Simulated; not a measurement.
# BeF+ (triplet): correlated methods under varied settings at distance F1–Be2 = 2.615 Å

What do other methods and options give for BeF+ (triplet) at this geometry, and how long do they take?

Program: an electronic-structure code, Gaussian basis. Level of theory: the settings change from run to run. These are calculated values, not measurements.

21 further runs of the same task are left out: 12 for a known fault of the program, 8 that didn't finish, 1 set aside as unsound or not needed.

## 1. The geometry

The geometry derives from a PBE0/def2-TZVP stationary point (not a proven minimum). One bond is set to the value named and the two fragments are kept rigid.

2 atoms, charge 1, spin multiplicity 3.

Atoms are counted from 1 here; the program's logs count them from 0.

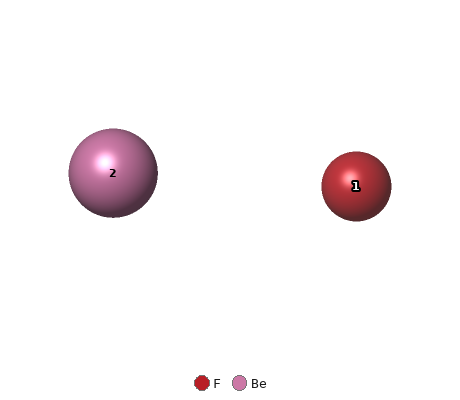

The geometry (fluorine red, beryllium pink); atoms are numbered from 1 in the order of the file.

Coordinates:

```xyz
2
BeF
F     0.0000    0.0000    0.0000
Be    0.0000    0.0000    2.6150
```

## 2. CISD/def2-mTZVP

Contents of in.yaml:

```yaml
crystal:
  periodic: [false, false, false]
  atoms:
    - {symbol: F, position_ang: [0.000000, 0.000000, 0.000000]}
    - {symbol: Be, position_ang: [0.000000, 0.000000, 2.615000]}
basis:
  gaussian: {orbitals: def2-mTZVP}
total_charge: 1
magnetization: {spin_polarized: false, initial_magnetization: 2}
correlation: {active_space: {ras: {orbitals: [3, 2, 23], electrons: 8, max_holes: 2, max_particles: 2}, fixed_orbitals: true}}
output: {forces: true}
```

The run is started by

```console
> dft run in.yaml --threads 1 --pin off --events-out ev --progress --plain --max-ram 2393MiB
```

Log:

```text
Functional definition: HF
  name "HF"
  cite "Fock, Z. Phys. 61, 126 (1930) doi:10.1007/BF01340294"
  parent pbe
  exchange = exact_x
  correlation = 0
292 factors; integrals over basis functions are off by at most 2.7e-4 eV
mean field evaluation 1: about -3091.2365 eV, gradient 3.8e1 eV
mean field evaluation 2: about -3091.2371 eV, gradient 3.8e1 eV
mean field evaluation 4: about -3093.5514 eV, gradient 1.4e0 eV
mean field evaluation 8: about -3093.5690 eV, gradient 5.3e-2 eV
mean field evaluation 16: about -3093.5691 eV, gradient 1.1e-1 eV
mean field evaluation 32: about -3093.4203 eV, gradient 9.5e-1 eV
mean field -3093.56912024 eV, -113.6865682724 hartree, gradient 9.7e-7 eV, S^2 2.000000; 8 other end points of the search recorded, 0 dependent functions left out
reference -3093.56912024 eV, -113.6865682724 hartree; 7, 5 occupied and 23, 25 virtual orbitals, 292 factors
state -3097.85830941 eV, -113.8441930670 hartree
the calculation of the forces begins
Total energy: -3097.85830941 eV, -113.8441930670 hartree
Atom 0 at     0.000000     0.000000     0.000000 Å, force    -0.000000    -0.000000     0.119088 eV/Å
Atom 1 at     0.000000     0.000000     2.615000 Å, force     0.000000     0.000000    -0.119088 eV/Å
Dipole moment:     0.000000    -0.000000     1.622637 e Å
```

Wall time 2.2 s (1 thread of Intel Xeon at 2.50GHz, shared host).

From the report: 11,772 determinants.

## 3. CISD/def2-TZVP

Contents of in.yaml:

```yaml
crystal:
  periodic: [false, false, false]
  atoms:
    - {symbol: F, position_ang: [0.000000, 0.000000, 0.000000]}
    - {symbol: Be, position_ang: [0.000000, 0.000000, 2.615000]}
basis:
  gaussian: {orbitals: def2-TZVP}
total_charge: 1
magnetization: {spin_polarized: false, initial_magnetization: 2}
correlation: {active_space: {ras: {orbitals: [3, 2, 43], electrons: 8, max_holes: 2, max_particles: 2}, fixed_orbitals: true}}
```

The command is unchanged.

Log:

```text
Functional definition: HF
  name "HF"
  cite "Fock, Z. Phys. 61, 126 (1930) doi:10.1007/BF01340294"
  parent pbe
  exchange = exact_x
  correlation = 0
362 factors; integrals over basis functions are off by at most 1.3e-3 eV
mean field evaluation 1: about -3091.2288 eV, gradient 3.8e1 eV
mean field evaluation 2: about -3091.2334 eV, gradient 3.8e1 eV
mean field evaluation 4: about -3093.5805 eV, gradient 1.5e0 eV
mean field evaluation 8: about -3093.5994 eV, gradient 6.9e-2 eV
mean field evaluation 16: about -3093.5994 eV, gradient 1.7e-1 eV
mean field evaluation 32: about -3093.3276 eV, gradient 1.0e0 eV
mean field -3093.59952073 eV, -113.6876854697 hartree, gradient 2.8e-6 eV, S^2 2.000000; 8 other end points of the search recorded, 0 dependent functions left out
reference -3093.59952073 eV, -113.6876854697 hartree; 7, 5 occupied and 43, 45 virtual orbitals, 362 factors
state -3099.36002453 eV, -113.8993800799 hartree
Total energy: -3099.36002453 eV, -113.8993800799 hartree
```

Wall time 3.9 s (1 thread of Intel Xeon at 2.50GHz, shared host).

From the report: 39,602 determinants.

## 4. BCCD/x2c-TZVPPall

Contents of in.yaml:

```yaml
crystal:
  periodic: [false, false, false]
  atoms:
    - {symbol: F, position_ang: [0.000000, 0.000000, 0.000000]}
    - {symbol: Be, position_ang: [0.000000, 0.000000, 2.615000]}
basis:
  gaussian: {orbitals: x2c-TZVPPall}
total_charge: 1
magnetization: {spin_polarized: true, initial_magnetization: 2}
hamiltonian: {xc: {name: r2SCAN}, pseudopotentials: {relativity: none}}
correlation: {method: bccd, electrons: outside_noble_gas}
scf: {lower_state_search: off}
output: {forces: true}
```

Same command.

Log, cut to the lines that bear on the results:

```text
Functional definition: r2SCAN
  name "r2SCAN"
  cite "Furness, Kaplan, Ning, Perdew & Sun, J. Phys. Chem. Lett. 11, 8208 (2020) doi:10.1021/acs.jpclett.0c02405"
  cite "Furness, Kaplan, Ning, Perdew & Sun, J. Phys. Chem. Lett. 11, 9248 (2020) doi:10.1021/acs.jpclett.0c03077"
  parent r2scan
[...]
362 factors; integrals over basis functions are off by at most 1.3e-3 eV
[...]
mean field -3103.62566987 eV, -114.0561396548 hartree, gradient 1.5e-6 eV, S^2 2.002838; 0 other end points of the search recorded, 0 dependent functions left out
2 core orbitals not correlated: weight in the atoms' cores, before any rotation towards them, 1.000 or more for the frozen orbitals, at most 0.000 for the correlated occupied ones
reference -3093.36633069 eV, -113.6791158937 hartree; 5, 3 occupied and 43, 45 virtual orbitals, 362 factors
second order -5.57230945 eV of doubles, -0.12555759 eV of singles
cycle   1  -5.82152438 eV  change   -1.3e-1 eV  update   3.7e-2
[...]
cycle  16  -5.91746382 eV  change    8.8e-8 eV  update   1.5e-7
[...]
WARN: the results are in doubt because the basis set is contracted for relativity, which is off
Total energy: -3099.28379451 eV, -113.8965786781 hartree
Atom 0 at     0.000000     0.000000     0.000000 Å, force    -0.000000    -0.000000     0.156598 eV/Å
Atom 1 at     0.000000     0.000000     2.615000 Å, force    -0.000000     0.000000    -0.156598 eV/Å
Dipole moment:     0.000000     0.000000     1.614721 e Å
In doubt: the basis set is contracted for relativity, which is off
Checks for a lower state left out: starts, cluster_reference, orbital_swaps, neighbouring_geometries, increment
```

Run time: 12 s. Hardware: 1 thread of Intel Xeon at 2.50GHz, shared host.

From the report: ⟨S²⟩ of the determinant 2.003 (pure triplet: 2.00); correlation -5.9175 eV; largest double amplitude 0.03. The program marks this result as in doubt; its last lines say why.

## 5. The runs in one table

 † marks a result that the program doubts.

| level | correlated | functions | energy (eV) | time |
| --- | --- | --- | --- | --- |
| CISD/def2-mTZVP | outside noble gas | 30 | -3097.8583 | 2.2 s |
| CISD/def2-TZVP | outside noble gas | 50 | -3099.3600 | 3.9 s |
| BCCD/x2c-TZVPPall (on r2SCAN orbitals) † | outside noble gas | 50 | -3099.2838 | 12 s |

## 6. Outcome

| quantity | value |
| --- | --- |
| runs | 3 |
| quickest | CISD/def2-mTZVP, 2.2 s |
| slowest | BCCD/x2c-TZVPPall (on r2SCAN orbitals) †, 12 s |

**Reading.** Total energies in different bases, with other cores or another treatment of relativity can't be set against each other. BCCD/x2c-TZVPPall (on r2SCAN orbitals) † took 5 times as long as CISD/def2-mTZVP; the jobs differ in more than the method.
